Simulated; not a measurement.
# Single-point calculation of BiRh

BiRh (P6₃/mmc, 4 atoms in the cell), computed with DFT PBE, spin-orbit coupling, plane waves, PAW.

The structure derives from an entry of the Crystallography Open Database. It belongs to a series of runs on one base structure; here: volume × 1.05, atoms carried along. Figures and captions count atoms from 1; the log counts them from 0 in places.

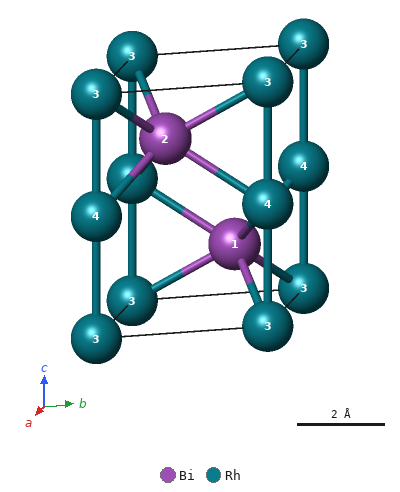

Fig. 1: The structure as given in the input (ball-and-stick view of the cell of the calculation, seen slightly off an axis; atoms are numbered from 1 in the order of the input). Near neighbours in the crystal (not all of them lie inside the picture): Bi has 6 Rh at 2.80 Å; Rh has 6 Bi at 2.80 Å and 2 Rh at 2.88 Å.

Input file
```yaml
crystal:
  lattice:
    - [4.1611269913, -1.0e-10, 0.0]
    - [-2.0805634956, 3.6036416829, 0.0]
    - [0.0, 0.0, 5.7558517769]
  atoms:
    - { symbol: Bi, position: [0.3333333333, 0.6666666667, 0.25] }
    - { symbol: Bi, position: [0.6666666667, 0.3333333333, 0.75] }
    - { symbol: Rh, position: [0.0, 0.0, 0.0] }
    - { symbol: Rh, position: [0.0, 0.0, 0.5] }
basis:
  ecutwfc: 420
  ecutrho_ratio: 4
kpoints:
  mp_grid: { grid: [6, 6, 4] }
hamiltonian:
  xc: pbe
scf:
  occupations: { method: gaussian, width: 0.05 }
output:
  forces: true
  stress: true
  eigenvalues: true
  populations: true
  topological_invariants: true
magnetization:
  noncollinear: true
  spin_orbit: true
```

Hardware: 8 threads of Arm Neoverse V2, 24 GiB of memory available, shared host.

Run as:
```bash
dft run input.yaml --threads 8 --pin off --max-ram 15360MiB --backend cpu --events-out ev --progress --plain --runs-dir out
```

Output
```
band count auto-derived: 96 (N_el = 64.0; filled up to band 64; 78 without output.topological_invariants, output.pair_interaction, output.eigenstates.de_dk, output.active_space.bands or, under a hybrid functional, output.transmission)
Engine: dft, aarch64-unknown-linux-gnu
Pseudopotentials: kind: paw_fr
Pseudopotential: Bi, paw_fr, valence charge 15, recommended cutoff 420 eV (normal), Bi.paw#standard-fr
Pseudopotential: Rh, paw_fr, valence charge 17, recommended cutoff 420 eV (normal), Rh.paw#standard-fr
Functional definition: PBE
  parameter kappa = 0.804
  parameter beta = 0.06672455060314922
  exchange = pbe_x(kappa = kappa, mu = beta*pi^2/3)
  correlation = pbe_c(beta = beta)
non-collinear run that drives no moment, with spin-orbit: no starting moment large enough to seed its density (crystal.atoms[].spin), no starting occupations that ask for one, no magnetisation constraint and no magnetic field, so the semilocal B_xc is pinned to zero
Crystal: 4 atoms, lattice volume = 86.310 Å³
Basis set: ecut = 420 eV, 1657 PW (Γ), exchange–correlation on 60×60×80 points (8 copies of the dense FFT grid, shifted against one another)
Bands: 96, of which v1, the nominal top of the filled ones, is band 64 counted from 1 (63 counted from 0)
Symmetry: 24 space group operations + 24 with time reversal
Magnetic group: BNS 194.264 (UNI 1494), of the structure as read, at distance tolerance 4.4e-5 Å
k-points: 21 of 144
Projection manifold: j_resolved (fully-relativistic pseudo-atomic orbitals)
Non-local potential: Bi, projectors of the file, l = 0: 2, l = 1: 4, l = 2: 4, l = 3: 4
Non-local potential: Rh, projectors of the file, l = 0: 3, l = 1: 4, l = 2: 4, l = 3: 2
PAW form: soft (Blöchl's): semilocal exchange-correlation on the pseudo side does not see the compensation charge
PAW one-centre angular grid: Bi, 590 points (default); XC on 96 Gauss nodes
PAW one-centre angular grid: Rh, 590 points (default); XC on 96 Gauss nodes
Initial density: superposition of atomic densities (chi_scale 0.1, normalization cell, long waves kept (reshape's long-wave potential 0.00 eV rms))
Initial wavefunctions: pseudopotential atomic-orbital guess
Functional: x = pbe(κ = 0.804, μ = 0.2195149727645171), c = pbe(β = 0.06672455060314922)
SCF iter   1: F=—  HF=-37687.166036 eV  |F-HF|=—  |Δ(HF+E_count)|=         —  Δρ=6.64e-2  dr2=3.50e0  dr2_m=0.00e0 (ungated)  ethr=3.10e-3  |M|=0.00e0 ∫|m|=0.00e0 μB  |m|>n=0.0e0 m-floor=0.0e0 τ_xc=0.0e0  β_m=0.30  ⟨swp⟩=6.2  Hψ=4615  notcnv=0  defer=346
preconditioner: auto → Resta (q_TF=auto, 2.596 Å⁻¹)  ε∞=3.0  [insulator: Δε(μ)=0.072 eV  Ē_g=19.480 eV  σ=0.050 eV  W_gap=0.68  n_scr=22 (ndim 8)  ℏωp=27.7 eV  f_vac=0.000  D(μ)=4.11/eV (n_scr^D=34)  ε∞_Penn≈3.0]
spin=Noncollinear: Resta preconditioning applied to the charge; magnetization (m_x, m_y, m_z) channels mix plain (no charge-response kernel on spin).
SCF iter   2: F=—  HF=-37686.593021 eV  |F-HF|=—  |Δ(HF+E_count)|=   5.73e-1  Δρ=2.48e-2  dr2=2.79e-1  dr2_m=0.00e0 (ungated)  ethr=3.10e-3  |M|=0.00e0 ∫|m|=0.00e0 μB  |m|>n=0.0e0 m-floor=0.0e0 τ_xc=0.0e0  β_m=0.32  ⟨swp⟩=2.1  Hψ=1423  notcnv=0  defer=512
preconditioner: auto → Kerker (q_TF=auto, 2.596 Å⁻¹)  [metal: Δε(μ)=0.036 eV  Ē_g=19.501 eV  σ=0.050 eV  W_gap=0.39  n_scr=22 (ndim 8)  ℏωp=27.7 eV  f_vac=0.000  D(μ)=3.67/eV (n_scr^D=22)]
spin=Noncollinear: Kerker preconditioning applied to the charge; magnetization (m_x, m_y, m_z) channels mix plain (no charge-response kernel on spin).
SCF iter   3: F=—  HF=-37686.574579 eV  |F-HF|=—  |Δ(HF+E_count)|=   1.84e-2  Δρ=1.76e-2  dr2=1.78e-1  dr2_m=0.00e0 (ungated)  ethr=4.36e-4  |M|=0.00e0 ∫|m|=0.00e0 μB  |m|>n=0.0e0 m-floor=0.0e0 τ_xc=0.0e0  β_m=0.66  ⟨swp⟩=1.8  Hψ=785  notcnv=0  defer=516
SCF iter   4: F=—  HF=-37686.555291 eV  |F-HF|=—  |Δ(HF+E_count)|=   1.93e-2  Δρ=8.17e-3  dr2=4.23e-2  dr2_m=0.00e0 (ungated)  ethr=2.78e-4  |M|=0.00e0 ∫|m|=0.00e0 μB  |m|>n=0.0e0 m-floor=0.0e0 τ_xc=0.0e0  β_m=0.71  ⟨swp⟩=2.0  Hψ=823  notcnv=0  defer=516
SCF iter   5: F=—  HF=-37686.550279 eV  |F-HF|=—  |Δ(HF+E_count)|=   5.01e-3  Δρ=1.82e-3  dr2=2.45e-3  dr2_m=0.00e0 (ungated)  ethr=6.61e-5  |M|=0.00e0 ∫|m|=0.00e0 μB  |m|>n=0.0e0 m-floor=0.0e0 τ_xc=0.0e0  β_m=0.83  ⟨swp⟩=2.1  Hψ=1127  notcnv=0  defer=516
SCF iter   6: F=—  HF=-37686.550652 eV  |F-HF|=—  |Δ(HF+E_count)|=   3.73e-4  Δρ=3.41e-4  dr2=1.68e-4  dr2_m=0.00e0 (ungated)  ethr=3.83e-6  |M|=0.00e0 ∫|m|=0.00e0 μB  |m|>n=0.0e0 m-floor=0.0e0 τ_xc=0.0e0  β_m=0.91  ⟨swp⟩=2.3  Hψ=1121  notcnv=0  defer=516
SCF iter   7: F=—  HF=-37686.550752 eV  |F-HF|=—  |Δ(HF+E_count)|=   9.99e-5  Δρ=7.59e-5  dr2=5.35e-6  dr2_m=0.00e0 (ungated)  ethr=2.62e-7  |M|=0.00e0 ∫|m|=0.00e0 μB  |m|>n=0.0e0 m-floor=0.0e0 τ_xc=0.0e0  β_m=0.96  ⟨swp⟩=2.0  Hψ=1014  notcnv=0  defer=516
SCF iter   8: F=—  HF=-37686.550775 eV  |F-HF|=—  |Δ(HF+E_count)|=   2.30e-5  Δρ=1.63e-5  dr2=2.53e-7  dr2_m=0.00e0 (ungated)  ethr=8.36e-9  |M|=0.00e0 ∫|m|=0.00e0 μB  |m|>n=0.0e0 m-floor=0.0e0 τ_xc=0.0e0  β_m=0.98  ⟨swp⟩=2.0  Hψ=1358  notcnv=0  defer=516
SCF iter   9: F=-37686.550775 eV  HF=-37686.550775 eV  |F-HF|=1.99e-9  |Δ(HF+E_count)|=   4.42e-8  Δρ=4.43e-6  dr2=2.15e-8  dr2_m=0.00e0 (ungated)  ethr=1.56e-10  |M|=0.00e0 ∫|m|=0.00e0 μB  |m|>n=0.0e0 m-floor=0.0e0 τ_xc=0.0e0  ⟨swp⟩=11.8  Hψ=5433  notcnv=0
Converged-ψ floor refinement (derivative, response, wavefunction or occupation consumer): ⟨swp⟩=7.0  Hψ=8379  notcnv=0
SCF 1 converged in 9 iterations: F = -37686.550775 eV  dr2 = 2.15e-8
  greatest PAW one-centre occupation: 1.000 electrons in one spin orbital (limit 2), on the Rh atom at site 2 (counted from 0), in its partial waves of l = 0
NSCF: frozen V_eff on 24 k-points
SCF converged after 9 iterations
Magnetization: |M| = 0.0000 μB,  M = (+0.0000, +0.0000, +0.0000) μB
Absolute magnetization: 0.0000 μB (∫|m|)
  site 0: m = (+0.0000, +0.0000, +0.0000) μB, |m| = 0.0000 μB  (R = 1.16 Å)
  site 1: m = (+0.0000, +0.0000, +0.0000) μB, |m| = 0.0000 μB  (R = 1.16 Å)
  site 2: m = (+0.0000, +0.0000, +0.0000) μB, |m| = 0.0000 μB  (R = 1.16 Å)
  site 3: m = (+0.0000, +0.0000, +0.0000) μB, |m| = 0.0000 μB  (R = 1.16 Å)
Free energy (F): -37686.550775 eV
Harris-Foulkes:  -37686.550775 eV  (|F-HF|=1.99e-9)
Internal energy: -37686.545609 eV  (E = F + TS)
E sigma→0 (E₀):  -37686.548192 eV
Entropy (-TS):   -0.005166 eV (-1.291 meV/atom)
Fermi energy:    15.337002 eV
--- Per-component energies (eV) ---
  E_band       = -436.939907
  E_kinetic    = 1761.621150
  E_local      = -6937.816622  (includes V_loc(G=0)·N_el)
  E_nonlocal   = 1838.067025
  E_hartree    = 2436.791130
  E_xc         = -745.374155
  E_vxc        = -844.453354  (∫ρ·V_xc dr)
  E_paw        = -28596.456152  (= ΣΔE_a)
  E_vpaw       = -1127.944280  (= ΣTr[D̂ρ^β])
  E_aug_tail   = 0.001006  (compensation charges beyond the density's cutoff)
  E_ewald      = -7443.378993
  E_smearing   = -0.005166  (= −TS)
  E_closure    = -0.000000  (closes the sum)
  Σ components = -37686.550775   (vs F -37686.550775, Δ=0.00e0)
--- Forces (eV/Å), atoms counted from 1 ---
  atom   1  Bi     0.00000000    -0.00000000     0.00000000
  atom   2  Bi    -0.00000000     0.00000000     0.00000000
  atom   3  Rh     0.00000000     0.00000000    -0.00000000
  atom   4  Rh     0.00000000     0.00000000     0.00000000
  max |Σ_I F_I| component: 1.62e-17 eV/Å
--- Stress (GPa, compression-positive) ---
        0.390595      -0.000000       0.000000
       -0.000000       0.390595       0.000000
        0.000000       0.000000      -0.485546
  P = ⅓ Tr σ = 0.0985 GPa (0.985 kbar)
--- Band table (eV; the first three rows and the last of 21) ---
  k-point 0: bands = ["-62.5851", "-62.5851", "-62.5689", "-62.5689", "-33.2464", "-33.2464", "-33.2000", "-33.2000", "-29.4280", "-29.4280", "-29.3155", "-29.3155", "-29.2930", "-29.2930", "-29.2897", "-29.2897", "-8.9886", "-8.9886", "-8.9624", "-8.9624", "-8.9488", "-8.9488", "-8.9379", "-8.9379", "-6.0330", "-6.0330", "-6.0064", "-6.0064", "-5.9808", "-5.9808", "-5.9735", "-5.9735", "-5.9646", "-5.9646", "-5.9462", "-5.9462", "2.6738", "2.6738", "5.3438", "5.3438", "9.6467", "9.6467", "11.0629", "11.0629", "11.4040", "11.4040", "11.8116", "11.8116", "12.7862", "12.7862", "12.8383", "12.8383", "13.3484", "13.3484", "13.5820", "13.5820", "14.3216", "14.3216", "14.4809", "14.4809", "15.0849", "15.0849", "16.5677", "16.5677", "17.4250", "17.4250", "18.8071", "18.8071", "18.9519", "18.9519", "19.0749", "19.0749", "20.0728", "20.0728", "20.1161", "20.1161", "22.0328", "22.0328", "22.2481", "22.2481", "23.8631", "23.8631", "24.3633", "24.3633", "24.6262", "24.6262", "24.8365", "24.8365", "25.4521", "25.4521", "26.9357", "26.9357", "26.9530", "26.9530", "27.6657", "27.6657"]
  k-point 1: bands = ["-62.5827", "-62.5827", "-62.5713", "-62.5713", "-33.2393", "-33.2393", "-33.2066", "-33.2066", "-29.4083", "-29.4083", "-29.3122", "-29.3122", "-29.3105", "-29.3105", "-29.2963", "-29.2963", "-8.9827", "-8.9827", "-8.9588", "-8.9588", "-8.9545", "-8.9545", "-8.9415", "-8.9415", "-6.0204", "-6.0204", "-6.0039", "-6.0039", "-5.9880", "-5.9880", "-5.9685", "-5.9685", "-5.9644", "-5.9644", "-5.9590", "-5.9590", "2.9338", "2.9338", "4.7072", "4.7072", "10.4674", "10.4674", "11.4164", "11.4164", "11.6311", "11.6311", "12.0723", "12.0723", "12.8387", "12.8387", "12.8792", "12.8792", "13.0015", "13.0015", "13.0844", "13.0844", "13.9374", "13.9374", "14.0586", "14.0586", "15.6667", "15.6667", "15.7311", "15.7311", "17.5001", "17.5001", "18.0954", "18.0954", "18.7563", "18.7563", "19.6365", "19.6365", "19.9161", "19.9161", "21.5600", "21.5600", "22.2545", "22.2545", "22.3701", "22.3701", "23.4808", "23.4808", "23.5296", "23.5296", "23.7426", "23.7426", "23.8468", "23.8468", "25.8451", "25.8451", "27.4371", "27.4371", "27.5036", "27.5036", "28.4526", "28.4526"]
  k-point 2: bands = ["-62.5770", "-62.5770", "-62.5770", "-62.5770", "-33.2227", "-33.2227", "-33.2227", "-33.2227", "-29.3600", "-29.3600", "-29.3600", "-29.3600", "-29.3043", "-29.3043", "-29.3043", "-29.3043", "-8.9686", "-8.9686", "-8.9686", "-8.9686", "-8.9502", "-8.9502", "-8.9502", "-8.9502", "-5.9973", "-5.9973", "-5.9973", "-5.9973", "-5.9899", "-5.9899", "-5.9899", "-5.9899", "-5.9650", "-5.9650", "-5.9650", "-5.9650", "3.6733", "3.6733", "3.6733", "3.6733", "11.6497", "11.6497", "11.6497", "11.6497", "12.2436", "12.2436", "12.2436", "12.2436", "12.3159", "12.3159", "12.3159", "12.3159", "13.4326", "13.4326", "13.4326", "13.4326", "13.4376", "13.4376", "13.4376", "13.4376", "14.9894", "14.9894", "14.9894", "14.9894", "17.9468", "17.9468", "17.9468", "17.9468", "19.2087", "19.2087", "19.2087", "19.2087", "21.1611", "21.1611", "21.1611", "21.1611", "22.7195", "22.7195", "22.7195", "22.7195", "22.8506", "22.8506", "22.8506", "22.8506", "23.0109", "23.0109", "23.0109", "23.0109", "28.0472", "28.0472", "28.0472", "28.0472", "28.8444", "28.8444", "28.8444", "28.8444"]
  k-point 20: bands = ["-62.5769", "-62.5769", "-62.5769", "-62.5769", "-33.2239", "-33.2239", "-33.2233", "-33.2233", "-29.3608", "-29.3608", "-29.3605", "-29.3605", "-29.3077", "-29.3077", "-29.3065", "-29.3065", "-8.9687", "-8.9687", "-8.9647", "-8.9647", "-8.9432", "-8.9432", "-8.9375", "-8.9375", "-6.0125", "-6.0125", "-5.9913", "-5.9913", "-5.9780", "-5.9780", "-5.9570", "-5.9570", "-5.9554", "-5.9554", "-5.9515", "-5.9515", "4.6515", "4.6515", "4.6718", "4.6718", "10.3487", "10.3487", "10.7021", "10.7021", "11.2271", "11.2271", "11.8641", "11.8641", "12.2462", "12.2462", "12.4023", "12.4023", "13.3831", "13.3831", "13.4153", "13.4153", "13.4594", "13.4594", "13.6246", "13.6246", "14.4101", "14.4101", "14.4838", "14.4838", "14.7193", "14.7193", "14.9201", "14.9201", "19.6216", "19.6216", "20.0364", "20.0364", "21.8786", "21.8786", "21.9731", "21.9731", "22.8264", "22.8264", "23.5528", "23.5528", "24.9317", "24.9317", "25.0525", "25.0525", "25.0672", "25.0672", "25.3104", "25.3104", "26.5868", "26.5868", "26.6126", "26.6126", "31.2363", "31.2363", "31.3762", "31.3762"]
--- Löwdin populations: 4 sites ---
  site symbol       q [e]
     0     Bi     14.8570
     1     Bi     14.8570
     2     Rh     17.0199
     3     Rh     17.0199
  spilling = 0.003849 (of n_electrons = 64.000000)
--- Topological invariants of the lowest 64 bands, as many as the electrons (of this functional, at the state reached) ---
  no Z2 indices: the filled and the empty bands are not found separated everywhere
  by the parities at the time-reversal-invariant momenta: Z2 = 0;(000), z4 = 2, if the filled and the empty bands are apart between them
  bands 64 and 65 are not found separated in these cells of the mesh, within one of each symmetry-equivalent set of those that the search began with, neighbours on one line: 2
    smallest gap kept 6.33e-4 eV, known to 8.0e-4 eV, at k = (0.1318, 0.4342, 0.0000) in reciprocal vectors, cells: 1
    smallest gap kept 7.12e-4 eV, known to 8.0e-4 eV, at k = (0.4342, 0.4342, 0.0000) in reciprocal vectors, cells: 1
  unless the bands touch there, this mesh does not resolve the cell: use a denser kpoints.mp_grid, a higher basis.ecutwfc or a larger scf.n_extra_bands
  where that gap is no wider than the gaps at the run's k-points are known to, converge the SCF further (scf.convergence.dr2_threshold)
  smallest direct gap kept (no minimum is searched for): 6.33e-4 eV, known to 8.0e-4 eV, at k = (0.1318, 0.4342, 0.0000) in reciprocal vectors
  plane       ν
  k1 = 0      0
  k1 = 1/2    0
  k2 = 0      0
  k2 = 1/2    0
  k3 = 0      –   in a cell that reaches it, or an image of one, bands 64 and 65 are not found separated: smallest gap kept 6.33e-4 eV, known to 8.0e-4 eV, at k = (0.1318, 0.4342, 0.0000) in reciprocal vectors
  k3 = 1/2    0
```

File populations.tsv
```
# site	symbol	l	j	q
# orbitals = lowdin
# n_electrons = 64.000000
# spilling = 0.003849
0	Bi	0_6S	0.5	1.748731
0	Bi	1_6P	0.5	1.251644
0	Bi	1_6P	1.5	1.861335
0	Bi	2_5D	1.5	3.998562
0	Bi	2_5D	2.5	5.996715
1	Bi	0_6S	0.5	1.748731
1	Bi	1_6P	0.5	1.251644
1	Bi	1_6P	1.5	1.861335
1	Bi	2_5D	1.5	3.998562
1	Bi	2_5D	2.5	5.996715
2	Rh	0_4S	0.5	1.989184
2	Rh	0_5S	0.5	0.543455
2	Rh	1_4P	0.5	1.996833
2	Rh	1_4P	1.5	3.993279
2	Rh	2_4D	1.5	3.491127
2	Rh	2_4D	2.5	5.005974
3	Rh	0_4S	0.5	1.989184
3	Rh	0_5S	0.5	0.543455
3	Rh	1_4P	0.5	1.996833
3	Rh	1_4P	1.5	3.993279
3	Rh	2_4D	1.5	3.491127
3	Rh	2_4D	2.5	5.005974
```

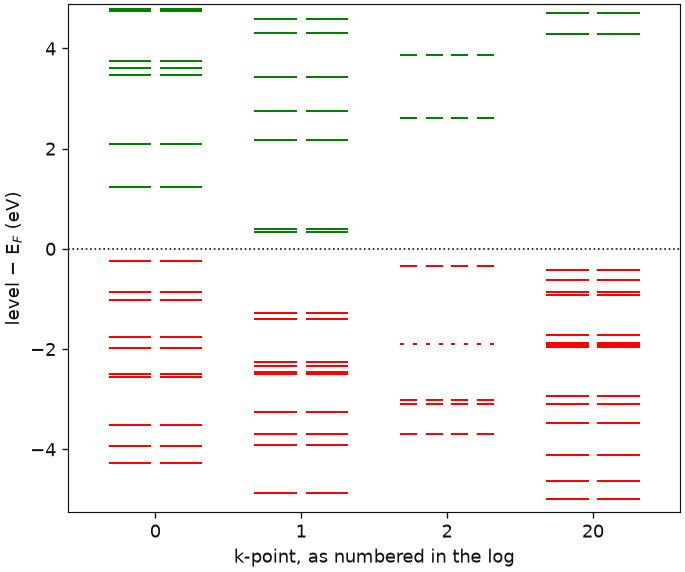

Fig. 2: Kohn–Sham levels near the Fermi level (dotted) at the few k-points that the log prints; levels within 0.02 eV of each other stand side by side. The system is metallic on the full mesh.

Results in brief

- outcome: converged
- space group (tolerance 0.01 Å): P6₃/mmc (194)
- electrons treated: 64
- free energy: −37686.5508 eV
- Fermi energy: 15.337 eV
- gap on the k-point mesh: none (metallic)
- net moment of the cell: 0.00 μB
- integrated absolute moment: 0.00 μB
- pressure: 0.10 GPa
- largest force (length of the vector): under 0.001 eV/Å
- wall time: 2.5 min (CPU time 17 min)
- peak memory: 3 GiB
